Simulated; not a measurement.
Single-point calculation of Al

Al (slab, 36 atoms in the cell), computed with DFT LDA, scalar-relativistic, plane waves, PAW, no spin polarisation.

The structure derives from a Materials Project entry. It belongs to a series of runs on one base structure; here: the slab alone at its places under the adsorbate. Figures and captions count atoms from 1; the log counts them from 0 in places.

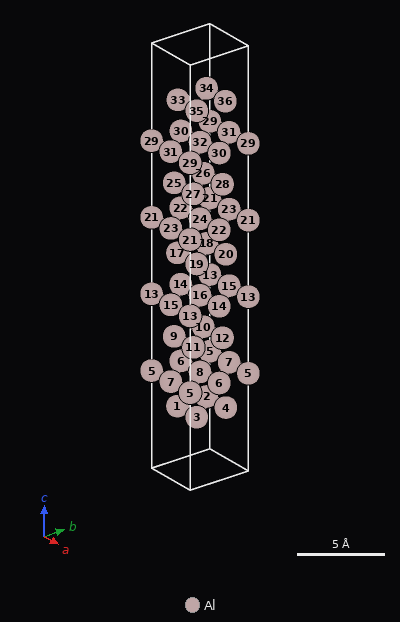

Figure 1. The structure as given in the input (spheres-only view of the cell of the calculation, with the vacuum cut short, seen slightly off an axis; atoms are numbered from 1 in the order of the input).

The input
```yaml
crystal:
  lattice:
    - [5.65415404, 0.0, 0.0]
    - [-2.82707702, 4.89664104, 0.0]
    - [0.0, 0.0, 40.1719863132]
  atoms:
    - { symbol: Al, position: [0.1666666666, 0.3333333332, 0.2489296875] }
    - { symbol: Al, position: [0.1666666664, 0.833333333, 0.2489296875] }
    - { symbol: Al, position: [0.6666666668, 0.3333333332, 0.2489296875] }
    - { symbol: Al, position: [0.6666666666, 0.833333333, 0.2489296875] }
    - { symbol: Al, position: [0.0, 0.0, 0.3060963522] }
    - { symbol: Al, position: [-2.0e-10, 0.4999999998, 0.3060963522] }
    - { symbol: Al, position: [0.5000000002, 0.0, 0.3060963522] }
    - { symbol: Al, position: [0.5, 0.4999999998, 0.3060963522] }
    - { symbol: Al, position: [0.3333333334, 0.1666666666, 0.3632630078] }
    - { symbol: Al, position: [0.3333333332, 0.6666666664, 0.3632630078] }
    - { symbol: Al, position: [0.8333333336, 0.1666666666, 0.3632630078] }
    - { symbol: Al, position: [0.8333333334, 0.6666666664, 0.3632630078] }
    - { symbol: Al, position: [0.0, 0.0, 0.4204296725] }
    - { symbol: Al, position: [-2.0e-10, 0.4999999998, 0.4204296725] }
    - { symbol: Al, position: [0.5000000002, 0.0, 0.4204296725] }
    - { symbol: Al, position: [0.5, 0.4999999998, 0.4204296725] }
    - { symbol: Al, position: [0.1663706885, 0.3331853441, 0.4773425982] }
    - { symbol: Al, position: [0.1666666664, 0.833333333, 0.4772109831] }
    - { symbol: Al, position: [0.6668146559, 0.3331853441, 0.4773425982] }
    - { symbol: Al, position: [0.6668146556, 0.833629311, 0.4773425982] }
    - { symbol: Al, position: [-3.64749e-05, 3.64749e-05, 0.5343867693] }
    - { symbol: Al, position: [-3.64751e-05, 0.49992705, 0.5343867693] }
    - { symbol: Al, position: [0.50007295, 3.64749e-05, 0.5343867693] }
    - { symbol: Al, position: [0.5, 0.4999999998, 0.5343778252] }
    - { symbol: Al, position: [0.3333413168, 0.1666826333, 0.5920610376] }
    - { symbol: Al, position: [0.3333413165, 0.666658683, 0.5920610376] }
    - { symbol: Al, position: [0.8333333336, 0.1666666666, 0.5920142633] }
    - { symbol: Al, position: [0.8333173667, 0.666658683, 0.5920610376] }
    - { symbol: Al, position: [0.0009679553, -0.0009679553, 0.6488662628] }
    - { symbol: Al, position: [0.0009679551, 0.5019359104, 0.6488662628] }
    - { symbol: Al, position: [0.4980640895, -0.0009679553, 0.6488662628] }
    - { symbol: Al, position: [0.5, 0.4999999998, 0.648612185] }
    - { symbol: Al, position: [0.1729292251, 0.3364646124, 0.7056126114] }
    - { symbol: Al, position: [0.1666666664, 0.833333333, 0.7083565948] }
    - { symbol: Al, position: [0.6635353876, 0.3364646124, 0.7056126114] }
    - { symbol: Al, position: [0.6635353873, 0.8270707745, 0.7056126114] }
basis:
  ecutwfc: 420.0
  fft_grid_basis: typed
kpoints:
  mp_grid: { grid: [6, 6, 1] }
hamiltonian:
  xc: lda
  pseudopotentials: { kind: paw }
scf:
  occupations: { method: gaussian, width: 0.1 }
output:
  forces: true
  eigenvalues: true
  write_density: true
  volumetric_format: npy
efield:
  axis: 3
  dipole_correction: true
  ramp_width: 0.04
```

Run on 4 threads of Arm Neoverse V1, 24 GiB of memory available, shared host.

Command:
```bash
dft run input.yaml --threads 4 --pin off --max-ram 8847MiB --backend cpu --events-out ev --progress --plain --runs-dir out
```

Log
```
Engine: dft, aarch64-unknown-linux-gnu
Pseudopotentials: kind: paw
Pseudopotential: Al, paw, valence charge 3, recommended cutoff 420 eV (normal), Al.paw
Functional definition: SPW92
  exchange = slater_x
  correlation = pw_c
Crystal: 36 atoms, lattice volume = 1112.216 Å³
Basis set: ecut = 420 eV, 21759 PW (Γ)
Bands: 90, of which v1, the nominal top of the filled ones, is band 54 counted from 1 (53 counted from 0)
Symmetry: 6 space group operations
Space group: P3m1 (ITA 156), of the structure as read, at distance tolerance 1.0e-4 Å
k-points: 7 of 36 (time reversal used)
Non-local potential: Al, projectors of the file, l = 0: 2, l = 1: 2, l = 2: 1
PAW form: soft (Blöchl's): semilocal exchange-correlation on the pseudo side does not see the compensation charge
PAW frozen core: Al, regenerated for the run's functional, and the local potential with it (the file was generated under x = pbe(κ = 0.804, μ = 0.2195149727645171), c = pbe(β = 0.06672455060314922))
PAW one-centre angular grid: Al, 110 points (default); XC on 64 Gauss nodes
Initial density: superposition of atomic densities (neutral atoms: chi_scale 0, normalization atom), corrected by the library's trained network
Initial wavefunctions: pseudopotential atomic-orbital guess
Functional: x = slater, c = lda
SCF iter   1: F=—  HF=-18459.968157 eV  |F-HF|=—  |Δ(HF+E_count)|=         —  Δρ=3.17e-3  dr2=2.27e0  ethr=1.77e-3  p=0.001 e·Å  D=1.73e-4 V/Å  ΔV_dip=-0.01 eV  dr2_dipole=5.87e-4  V_vac-E_F(+/−)=4.34/4.35 eV  ⟨swp⟩=9.0  Hψ=3818  notcnv=0  defer=14
efield: sawtooth ramp at fractional position 0.9586 (placed from the atoms, in the widest stretch of the axis that holds none; the zero of the levels goes with the place), width 0.0400; the density the first Hamiltonian is built on has a dipole p = 0.001 e·Å; the dipole correction subtracts the counter field D = 1.73e-4 V/Å, which shifts the + side's vacuum level by -0.01 eV against the − side's; the planar-averaged density in the ramp window peaks in size at 6.6e-7 e/Å³
preconditioner: auto → LDOS  [metal: Δε(μ)=0.029 eV  Ē_g=6.626 eV  σ=0.100 eV  W_gap=0.16  n_scr=124 (ndim 8)  ℏωp=11.6 eV  f_vac=0.425  D(μ)=18.50/eV (n_scr^D=112)  β→1.0]
SCF iter   2: F=—  HF=-18459.877730 eV  |F-HF|=—  |Δ(HF+E_count)|=   9.04e-2  Δρ=7.65e-4  dr2=8.47e-2  ethr=1.77e-3  p=0.001 e·Å  D=1.07e-4 V/Å  ΔV_dip=-0.00 eV  dr2_dipole=5.20e-4  V_vac-E_F(+/−)=4.25/4.26 eV  ⟨swp⟩=1.0  Hψ=728  notcnv=0  defer=29
SCF iter   3: F=—  HF=-18459.879234 eV  |F-HF|=—  |Δ(HF+E_count)|=   1.50e-3  Δρ=2.48e-4  dr2=4.45e-3  ethr=7.84e-5  p=0.001 e·Å  D=1.36e-4 V/Å  ΔV_dip=-0.01 eV  dr2_dipole=2.20e-5  V_vac-E_F(+/−)=4.21/4.21 eV  ⟨swp⟩=2.4  Hψ=612  notcnv=0  defer=45
SCF iter   4: F=—  HF=-18459.879199 eV  |F-HF|=—  |Δ(HF+E_count)|=   3.50e-5  Δρ=8.45e-5  dr2=3.79e-4  ethr=4.12e-6  p=0.001 e·Å  D=1.55e-4 V/Å  ΔV_dip=-0.01 eV  dr2_dipole=1.61e-5  V_vac-E_F(+/−)=4.21/4.21 eV  ⟨swp⟩=2.3  Hψ=795  notcnv=0  defer=45
SCF iter   5: F=—  HF=-18459.879148 eV  |F-HF|=—  |Δ(HF+E_count)|=   5.06e-5  Δρ=2.07e-5  dr2=2.89e-5  ethr=3.51e-7  p=0.001 e·Å  D=1.59e-4 V/Å  ΔV_dip=-0.01 eV  dr2_dipole=1.25e-6  V_vac-E_F(+/−)=4.20/4.21 eV  ⟨swp⟩=2.6  Hψ=884  notcnv=0  defer=45
SCF iter   6: F=—  HF=-18459.879176 eV  |F-HF|=—  |Δ(HF+E_count)|=   2.83e-5  Δρ=6.24e-6  dr2=3.86e-6  ethr=2.67e-8  p=0.001 e·Å  D=1.62e-4 V/Å  ΔV_dip=-0.01 eV  dr2_dipole=2.17e-7  V_vac-E_F(+/−)=4.20/4.21 eV  ⟨swp⟩=2.4  Hψ=847  notcnv=0  defer=45
SCF iter   7: F=-18459.879177 eV  HF=-18459.879177 eV  |F-HF|=4.26e-8  |Δ(HF+E_count)|=   1.66e-7  Δρ=1.46e-6  dr2=7.92e-8  ethr=9.26e-11  p=0.001 e·Å  D=1.62e-4 V/Å  ΔV_dip=-0.01 eV  dr2_dipole=9.26e-13  V_vac-E_F(+/−)=4.20/4.21 eV  ⟨swp⟩=63.9  Hψ=5736  notcnv=0
SCF 1 converged in 7 iterations: F = -18459.879177 eV  dr2 = 7.92e-8
  greatest PAW one-centre occupation: 0.475 electrons in one spin orbital (limit 2), on the Al atom at site 33 (counted from 0), in its partial waves of l = 0
SCF converged after 7 iterations
Free energy (F): -18459.879177 eV
Harris-Foulkes:  -18459.879177 eV  (|F-HF|=4.26e-8)
Internal energy: -18459.778312 eV  (E = F + TS)
E sigma→0 (E₀):  -18459.828745 eV
Entropy (-TS):   -0.100864 eV (-2.802 meV/atom)
Fermi energy:    2.154342 eV
Dipole field:    D = 0.000162 V/Å  (p = 0.000994 e·Å, saw-weighted, corrected)
Work function:   Φ+ = 4.2044 eV   Φ− = 4.2109 eV
Levels:          The Fermi level and band energies are counted from a zero that moves with the ramp; work functions are not
--- Per-component energies (eV) ---
  E_band       = -237.522915
  E_kinetic    = 826.745394
  E_local      = -59979.581157  (includes V_loc(G=0)·N_el)
  E_nonlocal   = 399.343934
  E_hartree    = 29857.042638
  E_xc         = -1415.482462
  E_vxc        = -1053.508439  (∫ρ·V_xc dr)
  E_paw        = -15958.304435  (= ΣΔE_a)
  E_vpaw       = -144.609588  (= ΣTr[D̂ρ^β])
  E_aug_tail   = -0.000145  (compensation charges beyond the density's cutoff)
  E_efield     = 0.000000  (sawtooth field / dipole correction)
  E_vefield    = 0.000797  (∫n·V_field dr)
  E_ewald      = 27808.452126
  E_core_change = 2.005795  (= ΣΔE_core)
  E_smearing   = -0.100864  (= −TS)
  E_closure    = -0.000000  (closes the sum)
  Σ components = -18459.879177   (vs F -18459.879177, Δ=0.00e0)
--- Forces (eV/Å), atoms counted from 1 ---
  atom   1  Al    -0.00727321    -0.00419919    -0.04424954
  atom   2  Al     0.00000000    -0.00000000    -0.04617095
  atom   3  Al     0.00727321    -0.00419919    -0.04424954
  atom   4  Al     0.00000000     0.00839838    -0.04424954
  atom   5  Al    -0.00362873     0.00209505     0.09233308
  atom   6  Al     0.00000000    -0.00419009     0.09233308
  atom   7  Al     0.00362873     0.00209505     0.09233308
  atom   8  Al     0.00000000    -0.00000000     0.08785376
  atom   9  Al     0.00000000     0.00593893    -0.05282400
  atom  10  Al     0.00514326    -0.00296947    -0.05282400
  atom  11  Al     0.00000000     0.00000000    -0.05547029
  atom  12  Al    -0.00514326    -0.00296947    -0.05282400
  atom  13  Al    -0.00563072     0.00325090     0.02305773
  atom  14  Al     0.00000000    -0.00650179     0.02305773
  atom  15  Al     0.00563072     0.00325090     0.02305773
  atom  16  Al     0.00000000     0.00000000     0.03058900
  atom  17  Al     0.01608029     0.00928396     0.01404507
  atom  18  Al     0.00000000    -0.00000000     0.03745401
  atom  19  Al    -0.01608029     0.00928396     0.01404507
  atom  20  Al    -0.00000000    -0.01856792     0.01404507
  atom  21  Al     0.00898670    -0.00518847     0.00365412
  atom  22  Al     0.00000000     0.01037694     0.00365412
  atom  23  Al    -0.00898670    -0.00518847     0.00365412
  atom  24  Al     0.00000000     0.00000000     0.00526811
  atom  25  Al     0.00000000     0.00715617    -0.05137898
  atom  26  Al     0.00619743    -0.00357809    -0.05137898
  atom  27  Al     0.00000000     0.00000000    -0.00288647
  atom  28  Al    -0.00619743    -0.00357809    -0.05137898
  atom  29  Al    -0.01346877     0.00777620     0.00837452
  atom  30  Al     0.00000000    -0.01555239     0.00837452
  atom  31  Al     0.01346877     0.00777620     0.00837452
  atom  32  Al     0.00000000    -0.00000000    -0.09682127
  atom  33  Al    -0.19705213    -0.11376810     0.08426015
  atom  34  Al     0.00000000    -0.00000000    -0.19091793
  atom  35  Al     0.19705213    -0.11376810     0.08426015
  atom  36  Al    -0.00000000     0.22753620     0.08426015
  max |Σ_I F_I| component: 7.14e-4 eV/Å
--- Band table (eV; the first three rows and the last of 7) ---
  k-point 0: bands = ["-9.0858", "-8.8388", "-8.4540", "-7.8954", "-7.2075", "-6.3823", "-5.3953", "-4.2850", "-3.1272", "-3.1259", "-3.1259", "-3.0265", "-3.0265", "-3.0241", "-3.0117", "-2.8926", "-2.8772", "-2.8772", "-2.8101", "-2.8101", "-2.7843", "-2.5175", "-2.4952", "-2.4952", "-2.4729", "-2.4729", "-2.4382", "-2.0210", "-2.0210", "-1.9927", "-1.9358", "-1.8874", "-1.8874", "-1.8460", "-1.5720", "-1.5246", "-1.5246", "-0.9530", "-0.9530", "-0.9198", "-0.5193", "-0.5033", "-0.5033", "-0.3599", "-0.3599", "-0.3532", "-0.3053", "0.2333", "0.2333", "0.2639", "0.8450", "0.8690", "0.8690", "1.1554", "1.5904", "1.6203", "1.6203", "1.7109", "1.7109", "1.7405", "2.6804", "2.7995", "2.7995", "2.8146", "3.0441", "3.0441", "3.0443", "3.7751", "3.8082", "3.8082", "4.0214", "4.0214", "4.0647", "4.1386", "5.2825", "5.3224", "5.3224", "5.3574", "5.4762", "5.4762", "5.5018", "6.1223", "6.3627", "6.6094", "6.6670", "6.6670", "6.9602", "6.9602", "6.9809", "7.0260"]
  k-point 1: bands = ["-8.9150", "-8.6682", "-8.2839", "-7.7259", "-7.0388", "-6.2145", "-5.2285", "-4.8806", "-4.6405", "-4.2677", "-4.1191", "-3.8929", "-3.8922", "-3.7267", "-3.6554", "-3.6509", "-3.2867", "-3.2841", "-3.0648", "-2.8470", "-2.7497", "-2.7464", "-2.2738", "-2.1205", "-2.1183", "-1.9448", "-1.9444", "-1.7366", "-1.7339", "-1.6882", "-1.3994", "-1.3753", "-1.3716", "-1.3546", "-1.3520", "-0.9955", "-0.8509", "-0.6717", "-0.6562", "-0.2740", "-0.2686", "-0.2639", "-0.1882", "-0.0857", "-0.0852", "-0.0627", "0.2030", "0.4516", "0.4743", "0.6966", "1.0824", "1.0988", "1.3115", "1.3892", "1.6798", "1.6937", "1.7259", "2.1514", "2.1531", "2.1922", "2.6270", "2.6878", "2.6966", "2.8403", "3.1658", "3.1659", "3.7026", "3.7256", "3.9445", "3.9447", "4.2858", "4.5640", "4.5676", "4.9299", "4.9683", "4.9806", "5.1697", "5.4957", "5.6648", "5.6674", "5.7716", "5.7783", "5.9533", "6.2804", "6.2925", "6.2970", "6.3975", "6.4186", "6.5330", "6.6056"]
  k-point 2: bands = ["-8.4038", "-8.1579", "-7.7749", "-7.2188", "-6.5345", "-6.3786", "-6.1357", "-5.7594", "-5.7110", "-5.2089", "-4.7298", "-4.5350", "-4.3851", "-4.3842", "-4.1465", "-4.1436", "-3.7752", "-3.7740", "-3.7238", "-3.6215", "-3.2335", "-3.2314", "-2.7589", "-2.5778", "-2.5769", "-2.3488", "-1.7946", "-1.7882", "-1.6713", "-1.2133", "-0.8979", "-0.8965", "-0.5184", "-0.5175", "-0.4489", "-0.3791", "-0.3783", "0.2059", "0.2109", "0.2889", "0.3851", "0.3954", "0.6530", "0.6684", "0.6805", "1.1475", "1.1657", "1.4164", "1.6803", "1.7677", "1.7977", "1.8011", "1.9137", "2.1501", "2.1586", "2.5190", "2.6260", "2.6268", "2.6407", "2.9815", "2.9873", "3.2864", "3.2964", "3.3046", "3.3342", "3.4317", "3.4317", "3.7601", "3.8739", "3.8856", "4.1444", "4.2927", "4.2932", "4.4642", "4.4876", "4.5567", "4.5676", "4.7292", "4.9305", "5.2099", "5.2155", "5.3834", "5.7708", "5.7870", "5.8077", "5.8101", "5.9098", "6.0122", "6.1904", "6.1997"]
  k-point 6: bands = ["-7.0526", "-7.0499", "-7.0489", "-6.8213", "-6.8036", "-6.7955", "-6.4462", "-6.4205", "-6.4139", "-5.8999", "-5.8647", "-5.8603", "-5.2227", "-5.1899", "-5.1779", "-4.4044", "-4.3848", "-4.3575", "-3.4236", "-3.4183", "-3.3829", "-2.3262", "-2.3243", "-2.2890", "-1.2378", "-1.0898", "-1.0871", "-1.0676", "-1.0574", "-1.0276", "-1.0003", "-0.8800", "-0.8593", "-0.6464", "-0.5534", "-0.5287", "-0.1172", "-0.1112", "-0.0121", "0.0325", "0.0491", "0.0733", "0.1329", "0.9740", "0.9928", "1.4780", "1.4985", "1.4990", "1.5343", "1.5394", "1.6367", "1.9489", "2.5520", "2.8921", "2.9030", "2.9449", "3.1788", "3.6263", "3.6695", "3.8787", "4.1331", "4.1418", "4.1773", "4.6680", "4.6792", "4.6918", "4.7609", "4.7783", "4.7791", "4.7816", "4.7848", "4.7899", "4.7918", "4.9751", "5.0804", "5.1034", "5.1119", "5.2007", "5.2121", "5.2344", "5.2503", "5.4384", "5.4589", "5.4837", "5.6333", "5.6516", "5.6536", "5.6615", "5.6730", "5.6787"]
```

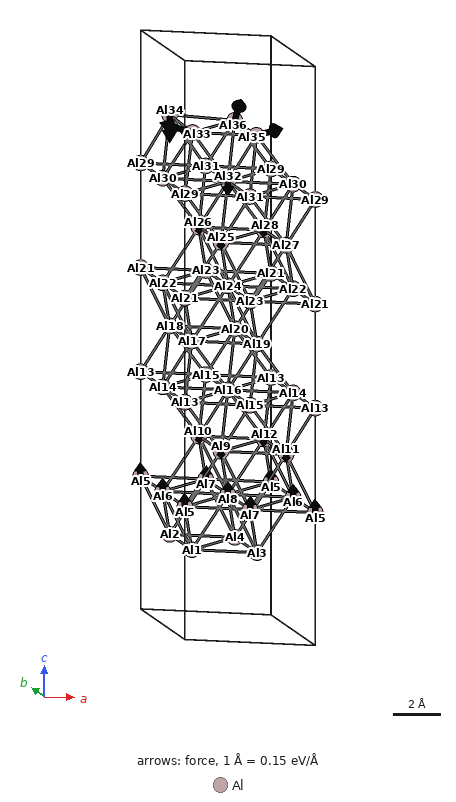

Figure 2. Forces on the atoms as black arrows (ball-and-stick view of the cell of the calculation, with the vacuum cut short, seen slightly off an axis; atoms are numbered from 1 in the order of the input); the smallest are left out. The largest act on Al33, Al35, Al36 (0.24 eV/Å); Al34 (0.19 eV/Å); Al32 (0.10 eV/Å); Al5, Al6, Al7, Al8 (0.09 eV/Å). The geometry is not a stationary point of this energy.

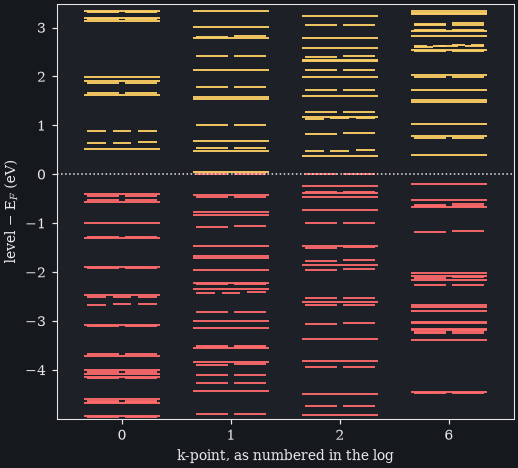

Figure 3. Kohn–Sham levels near the Fermi level (dotted) at the few k-points that the log prints; levels within 0.02 eV of each other stand side by side. The system is metallic on the full mesh.

Results in brief

```tsv
quantity	value
outcome	converged
electrons treated	108
free energy	−18459.8792 eV
work function, top face	4.20 eV
work function, bottom face	4.21 eV
Fermi energy	2.154 eV
gap on the k-point mesh	none (metallic)
work function (upper face)	4.20 eV
largest force (length of the vector)	0.243 eV/Å
wall time	30 s (CPU time 1.9 min)
peak memory	2.2 GiB
```
